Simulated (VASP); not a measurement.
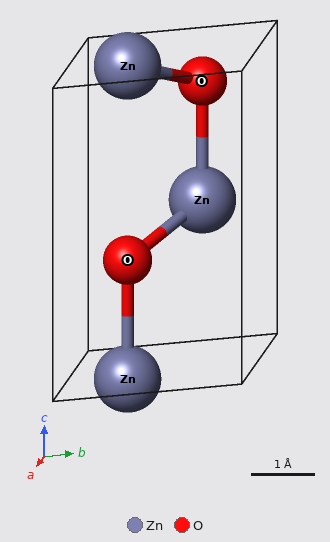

*The structure as given in the input (ball-and-stick view of the cell of the calculation, seen slightly off an axis).*

Near neighbours in the crystal (not all of them lie inside the picture): Zn has 4 O at 1.95 Å; O has 4 Zn at 1.95 Å.

Born-charge calculation of ZnO (part 1 of 2)

- system: ZnO (4 atoms in the cell)
- method: Kohn-Sham DFT of a periodic cell, PBE, VASP PAW PBE potentials, recommended, no spin polarisation (VASP 6.6.1)

The structure derives from an entry of the Crystallography Open Database.

OSZICAR:
```
N       E                     dE             d eps       ncg     rms          rms(c)
DAV:   1     0.242899596299E+03    0.24290E+03   -0.15080E+04  3352   0.186E+03
DAV:   2     0.263851775963E+01   -0.24026E+03   -0.23137E+03  3602   0.379E+02
DAV:   3    -0.204601734182E+02   -0.23099E+02   -0.22961E+02  3884   0.132E+02
DAV:   4    -0.208058553451E+02   -0.34568E+00   -0.34551E+00  3668   0.174E+01
DAV:   5    -0.208081361598E+02   -0.22808E-02   -0.22807E-02  3866   0.132E+00    0.155E+01
DAV:   6    -0.176827278737E+02    0.31254E+01   -0.97149E+00  5696   0.662E+01    0.979E+00
DAV:   7    -0.178321016735E+02   -0.14937E+00   -0.23906E+00  3352   0.169E+01    0.563E+00
DAV:   8    -0.178377176406E+02   -0.56160E-02   -0.61342E-01  5064   0.808E+00    0.159E+00
DAV:   9    -0.177876549370E+02    0.50063E-01   -0.14745E-01  5426   0.718E+00    0.273E-01
DAV:  10    -0.177907720973E+02   -0.31172E-02   -0.43732E-02  3398   0.156E+00    0.158E-01
[... 156 further cycles ...]
RMM:   3    -0.378119893654E+00   -0.15606E-02   -0.18088E-03  6866   0.310E-01    0.174E-01
RMM:   4    -0.379686472446E+00   -0.15666E-02   -0.39625E-04  6378   0.138E-01    0.420E-02
RMM:   5    -0.380011114108E+00   -0.32464E-03   -0.33713E-05  7530   0.395E-02    0.817E-03
RMM:   6    -0.379903388516E+00    0.10773E-03   -0.12663E-05  6765   0.234E-02    0.320E-03
RMM:   7    -0.379924497370E+00   -0.21109E-04   -0.92024E-07  6519   0.751E-03    0.832E-04
RMM:   8    -0.379934877173E+00   -0.10380E-04   -0.42470E-07  6912   0.252E-03    0.478E-04
RMM:   9    -0.379931151866E+00    0.37253E-05    0.21943E-07  6913   0.948E-04    0.131E-04
RMM:  10    -0.379931279614E+00   -0.12775E-06    0.16325E-08  6851   0.254E-04    0.311E-05
RMM:  11    -0.379931407092E+00   -0.12748E-06    0.34011E-08  7312   0.939E-05    0.132E-05
RMM:  12    -0.379931410670E+00   -0.35777E-08    0.20861E-08  7501   0.389E-05    0.565E-06
 Linear response finished
```

Parts of OUTCAR:
```
SYSTEM = ZnO
   PREC = Accurate
   ENCUT = 350
   EDIFF = 1E-8
   ISMEAR = 0
   LREAL = .False.
   LASPH = .True.
   NELM = 60
   ISIF = 2
   GGA = PE
   LEPSILON = .True.
   IBRION = 8
   NSW = 1

 ion  position               nearest neighbor table
   1  0.333  0.667  0.500-   3 1.95   3 1.95   3 1.95   4 1.95
   2  0.667  0.333  1.000-   4 1.95   4 1.95   4 1.95   3 1.95
   3  0.667  0.333  0.379-   1 1.95   1 1.95   1 1.95   2 1.95
   4  0.333  0.667  0.879-   2 1.95   2 1.95   2 1.95   1 1.95

  LATTYP: Found a hexagonal cell.
 ALAT       =     3.1973367451
 C/A-ratio  =     1.6117392475

  Lattice vectors:

 A1 = (   3.1973367451,   0.0000000000,   0.0000000000)
 A2 = (  -1.5986683726,   2.7689748431,   0.0000000000)
 A3 = (   0.0000000000,   0.0000000000,   5.1532731196)

Analysis of symmetry for initial positions (statically):
=====================================================================
 Subroutine PRICEL returns:
 Original cell was already a primitive cell.

 Routine SETGRP: Setting up the symmetry group for a
 hexagonal supercell.

 Subroutine GETGRP returns: Found 12 space group operations
 (whereof  6 operations were pure point group operations)
 out of a pool of 24 trial point group operations.

The static configuration has the point symmetry C_3v.
 The point group associated with its full space group is C_6v.

Analysis of symmetry for dynamics (positions and initial velocities):
=====================================================================
 Subroutine PRICEL returns:
 Original cell was already a primitive cell.

 Routine SETGRP: Setting up the symmetry group for a
 hexagonal supercell.

 Subroutine GETGRP returns: Found 12 space group operations
 (whereof  6 operations were pure point group operations)
 out of a pool of 24 trial point group operations.

The dynamic configuration has the point symmetry C_3v.
 The point group associated with its full space group is C_6v.

 Subroutine INISYM returns: Found 12 space group operations
 (whereof  6 operations are pure point group operations),
 and found     1 'primitive' translations

----------------------------------------------------------------------------------------

                                     Primitive cell

  volume of cell :      45.6237

  direct lattice vectors                    reciprocal lattice vectors
     3.197336745  0.000000000  0.000000000     0.312760300  0.180572244  0.000000000
    -1.598668373  2.768974843  0.000000000     0.000000000  0.361144487  0.000000000
     0.000000000  0.000000000  5.153273120     0.000000000  0.000000000  0.194051426

  length of vectors
     3.197336745  3.197336743  5.153273120     0.361144487  0.361144487  0.194051426

  position of ions in fractional coordinates (direct lattice)
     0.333333330  0.666666670  0.499854057
     0.666666670  0.333333330  0.999854057
     0.666666670  0.333333330  0.379155943
     0.333333330  0.666666670  0.879155943

  ion indices of the primitive-cell ions
   primitive index   ion index
                 1           1
                 2           2
                 3           3
                 4           4

----------------------------------------------------------------------------------------

 KPOINTS: Automatic mesh

Automatic generation of k-mesh.
 Grid dimensions read from file:
 generate k-points for:   12   12    6

 Generating k-lattice:

  Cartesian coordinates                     Fractional coordinates (reciprocal lattice)
     0.026063358  0.015047687  0.000000000     0.083333333 -0.000000000  0.000000000
     0.000000000  0.030095374  0.000000000     0.000000000  0.083333333  0.000000000
     0.000000000  0.000000000  0.032341904     0.000000000  0.000000000  0.166666667

  Length of vectors
     0.030095374  0.030095374  0.032341904

  Shift w.r.t. Gamma in fractional coordinates (k-lattice)
     0.000000000  0.000000000  0.000000000

 Subroutine IBZKPT returns following result:
 ===========================================

 Found     76 irreducible k-points:

 Following reciprocal coordinates:
            Coordinates               Weight
  0.000000  0.000000  0.000000      1.000000
  0.083333 -0.000000  0.000000      6.000000
  0.166667  0.000000  0.000000      6.000000
  0.250000  0.000000  0.000000      6.000000
  0.333333  0.000000  0.000000      6.000000
  0.416667  0.000000  0.000000      6.000000
  0.500000  0.000000  0.000000      3.000000
  0.083333  0.083333  0.000000      6.000000
  0.166667  0.083333  0.000000     12.000000
  0.250000  0.083333  0.000000     12.000000
  0.333333  0.083333  0.000000     12.000000
  0.416667  0.083333  0.000000     12.000000
  0.166667  0.166667  0.000000      6.000000
  0.250000  0.166667  0.000000     12.000000
  0.333333  0.166667  0.000000     12.000000
  0.416667  0.166667  0.000000      6.000000
  0.250000  0.250000  0.000000      6.000000
  0.333333  0.250000  0.000000     12.000000
  0.333333  0.333333  0.000000      2.000000
  0.000000  0.000000  0.166667      2.000000
  0.083333 -0.000000  0.166667     12.000000
  0.166667  0.000000  0.166667     12.000000
  0.250000  0.000000  0.166667     12.000000
  0.333333  0.000000  0.166667     12.000000
 [... further k-points ...]
   k-points           NKPTS =     76   k-points in BZ     NKDIM =     76   number of bands    NBANDS=     22
   number of dos      NEDOS =    301   number of ions     NIONS =      4
   total plane-waves  NPLWV =  12800
   dimension x,y,z NGX =    20 NGY =   20 NGZ =   32
   dimension x,y,z NGXF=    40 NGYF=   40 NGZF=   64
   ions per type =               2   2
   NGX,Y,Z   is equivalent  to a cutoff of  10.40, 10.40, 10.32 a.u.
   NGXF,Y,Z  is equivalent  to a cutoff of  20.80, 20.80, 20.65 a.u.
 SYSTEM =  ZnO
   PREC   = accura    normal or accurate (medium, high low for compatibility)
   ISTART =      0    job   : 0-new  1-cont  2-samecut
   ICHARG =      2    charge: 1-file 2-atom 10-const
   ISPIN  =      1    spin polarized calculation?
   LNONCOLLINEAR =      F non collinear calculations
   LSORBIT =      F    spin-orbit coupling
   LASPH  =      T    aspherical Exc in radial PAW
   ENCUT  =  350.0 eV  25.72 Ry    5.07 a.u.   4.88  4.88  7.86*2*pi/ulx,y,z
   NELM   =     60;   NELMIN=  2; NELMDL= -5     # of ELM steps
   EDIFF  = 0.1E-07   stopping-criterion for ELM
   LREAL  =      F    real-space projection
   EDIFFG = 0.1E-06   stopping-criterion for IOM
   NSW    =      1    number of steps for IOM
   IBRION =      8    ionic relax: 0-MD 1-quasi-New 2-CG
   NFREE  =      0    steps in history (QN), initial steepest desc. (CG)
   ISIF   =      2    stress and relaxation
   ISYM   =      2    0-nonsym 1-usesym 2-fastsym
   POTIM  = 0.5000    time-step for ionic-motion
   TEBEG  =    0.0;   TEEND  =   0.0 temperature during run
   PSTRESS=    0.0 pullay stress
   NELECT =      36.0000    total number of electrons
   NUPDOWN=      -1.0000    fix difference up-down
   EMIN   =  10.00;   EMAX   =-10.00  energy-range for DOS
   EFERMI =   0.00;   METHOD = LEGACY
   ISMEAR =     0;   SIGMA  =   0.02  broadening in eV -4-tet -1-fermi 0-gaus
   EFERMI_NEDOS =   21; number of points for ismear=-14 and -15
   IALGO  =     38    algorithm
   IMIX   =      4    mixing-type and parameters
     AMIX     =   0.40;   BMIX     =  1.00
     AMIX_MAG =   1.60;   BMIX_MAG =  1.00
  volume/ion in A,a.u.               =      11.41        76.97
  Fermi-wavevector in a.u.,A,eV,Ry     =   1.512791  2.858760 31.137414  2.288535
  Thomas-Fermi vector in A             =   2.622668
   LORBIT       =      0    0 simple, 1 ext, 2 COOP (PROOUT), +10 PAW based schemes
   GGA     = PE    functional components
   LHFCALC =     F    Hartree Fock is set to
   AEXX    =    0.0000 exact exchange contribution
   IVDW    =     0    specifies the selected vdW correction
   LEPSILON=     T    determine dielectric tensor
   LRPA    =     F    only Hartree local field effects (RPA)
 non-spin polarized calculation
 Gauss-broadening in eV      SIGMA  =   0.02
  energy-cutoff  :      350.00
  volume of cell :       45.62
 maximum number of plane-waves:       699
 NGX is ok and might be reduce to    20
   NGX =  9   NGY =  9   NGZ = 15

--------------------------------------- Ionic step        1  -------------------------------------------

 number of electron      35.9999956 magnetization

 E-fermi :   1.7161     XC(G=0): -11.1380     alpha+bet : -8.2454

 val. band max:        1.5929450145   @ k =   0.0000   0.0000   0.0000
 cond. band min:       2.4253013851   @ k =   0.0000   0.0000   0.0000
 fundamental gap:      0.8323563706
 Fermi energy:         1.7160652917

 k-point     1 :       0.0000    0.0000    0.0000
  band No.  band energies     occupation
      1     -16.8882      2.00000
      2     -16.1094      2.00000
      3      -4.4062      2.00000
      4      -4.3117      2.00000
      5      -4.3117      2.00000
      6      -4.2576      2.00000
      7      -4.1055      2.00000
      8      -4.1055      2.00000
      9      -2.9757      2.00000
     10      -2.9757      2.00000
     11      -2.7430      2.00000
     12      -2.7430      2.00000
     13      -2.4588      2.00000
     14       0.7397      2.00000
     15       0.7397      2.00000
     16       1.4971      2.00000
     17       1.5929      2.00000
     18       1.5929      2.00000
     19       2.4253      0.00000
     20       6.9712      0.00000
     21       9.9449      0.00000
     22      14.7233      0.00000

 k-point     2 :       0.0833   -0.0000    0.0000
  band No.  band energies     occupation
      1     -16.8463      2.00000
      2     -16.0890      2.00000
      3      -4.3791      2.00000
      4      -4.3290      2.00000
      5      -4.2874      2.00000
      6      -4.2303      2.00000
      7      -4.1096      2.00000
      8      -4.0714      2.00000
      9      -2.9942      2.00000
     10      -2.9785      2.00000
     11      -2.7388      2.00000
     12      -2.7168      2.00000
     13      -2.4673      2.00000
     14       0.4861      2.00000
     15       0.6449      2.00000
     16       1.1223      2.00000
     17       1.4477      2.00000
     18       1.5410      2.00000
     19       2.9929      0.00000
     20       7.2776      0.00000
     21       9.9425      0.00000
     22      13.9442      0.00000

 k-point     3 :       0.1667    0.0000    0.0000
  band No.  band energies     occupation
      1     -16.7281      2.00000
      2     -16.0357      2.00000
      3      -4.4945      2.00000
      4      -4.2227      2.00000
      5      -4.2081      2.00000
      6      -4.1718      2.00000
      7      -4.0561      2.00000
      8      -3.9723      2.00000
      9      -3.0438      2.00000
     10      -2.9774      2.00000
     11      -2.7292      2.00000
     12      -2.6488      2.00000
     13      -2.4802      2.00000
     14      -0.1799      2.00000
     15       0.3865      2.00000
     16       0.4875      2.00000
     17       1.3030      2.00000
     18       1.3966      2.00000
     19       3.9164      0.00000
     20       8.0308      0.00000
     21       9.9283      0.00000
     22      12.6115      0.00000

 k-point     4 :       0.2500    0.0000    0.0000
  band No.  band energies     occupation
      1     -16.5595      2.00000
      2     -15.9743      2.00000
      3      -4.6222      2.00000
      4      -4.2422      2.00000
      5      -4.1465      2.00000
      6      -4.0385      2.00000
      7      -3.8270      2.00000
      8      -3.8138      2.00000
      9      -3.1031      2.00000
     10      -2.9526      2.00000
     11      -2.7183      2.00000
     12      -2.6159      2.00000
     13      -2.4207      2.00000
     14      -0.9799      2.00000
     15      -0.1318      2.00000
     16       0.0090      2.00000
     17       1.0483      2.00000
     18       1.1684      2.00000
     19       4.9321      0.00000
     20       8.8560      0.00000
     21       9.8505      0.00000
     22      11.4157      0.00000

 k-point     5 :       0.3333    0.0000    0.0000
  band No.  band energies     occupation
      1     -16.3717      2.00000
      2     -15.9225      2.00000
      3      -4.6864      2.00000
      4      -4.3018      2.00000
      5      -4.0823      2.00000
      6      -3.8957      2.00000
      7      -3.6560      2.00000
      8      -3.5852      2.00000
      9      -3.0897      2.00000
     10      -2.8936      2.00000
     11      -2.7062      2.00000
     12      -2.6211      2.00000
     13      -2.3023      2.00000
     14      -1.6599      2.00000
     15      -0.7096      2.00000
     16      -0.3812      2.00000
     17       0.7180      2.00000
     18       0.9374      2.00000
     19       5.9712      0.00000
     20       9.3040      0.00000
     21       9.6462      0.00000
     22      10.6210      0.00000

 [... the levels of 18 k-points are left out ...]

 k-point    24 :       0.3333    0.0000    0.1667
  band No.  band energies     occupation
      1     -16.3411      2.00000
      2     -15.9517      2.00000
      3      -4.7257      2.00000
      4      -4.4248      2.00000
      5      -4.0606      2.00000
      6      -3.9215      2.00000
      7      -3.7071      2.00000
      8      -3.6935      2.00000
      9      -3.0381      2.00000
     10      -2.8824      2.00000
     11      -2.7217      2.00000
     12      -2.6158      2.00000
     13      -2.0664      2.00000
     14      -1.5177      2.00000
     15      -0.7583      2.00000
     16      -0.2830      2.00000
     17       0.7378      2.00000
     18       0.8559      2.00000
     19       6.0280      0.00000
     20       8.6978      0.00000
     21      10.0840      0.00000
     22      10.6641      0.00000

 [... further k-points ...]

  FORCE on cell =-STRESS in cart. coord.  units (eV):
  Direction    XX          YY          ZZ          XY          YZ          ZX
  --------------------------------------------------------------------------------------
  -------------------------------------------------------------------------------------
  Total       -0.1416096     -0.1416096     -0.1190271      0.0000000      0.0000000      0.0000000
  in kB       -4.9729354     -4.9729353     -4.1799000      0.0000000      0.0000000      0.0000000
  external PRESSURE =      -4.7085902 kB  Pullay stress =       0.0000000 kB

 VOLUME and BASIS-vectors are now :
```

Time and hardware: the VASP run behind this (4 atoms in its input) took 6.6 min of wall time on 4 MPI ranks of Intel Xeon Platinum 8375C (Ice Lake). Command: `mpirun -np 4 vasp_std > vasp.out`. The host was shared with other jobs, which can slow a run.
